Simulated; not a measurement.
# Relaxation around Lu on the Al site in Al₂O₃

Lu on the Al site in Al₂O₃, a crystal with space group R3̄c: charge state +1, in a supercell of 80 atoms whose total spin moment was set to 1 μB. The atoms were relaxed with PBEsol.

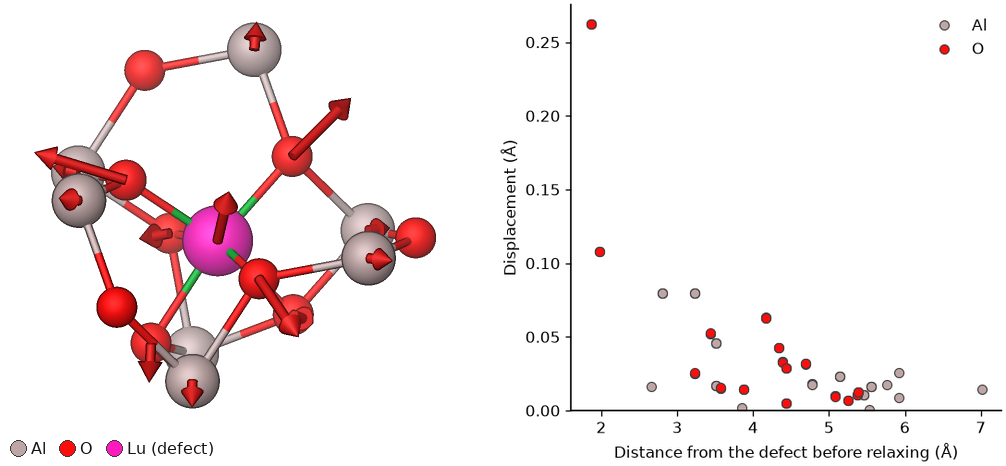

Left: the surroundings of the defect before relaxing, with arrows 6 times as long as the displacements. Right: how far each other atom moves.

The nearest neighbours of the Lu atom are six O. Their distance from it grows from 1.92 to 2.12 Å on average. Lu itself leaves the site's centre by 0.20 Å. The largest displacement of another atom is 0.26 Å; beyond 4.8 Å, half the shortest distance between a defect and its periodic image, no atom moves by more than 0.03 Å.

Cost of the run (relaxation of atoms, PBEsol, spin-polarised, LuAl31O48, 80 atoms, charge +1, k-mesh 1×1×1, cutoff 420 eV): 2.8 min of wall time on 4 threads of Arm Neoverse V2, shared host.
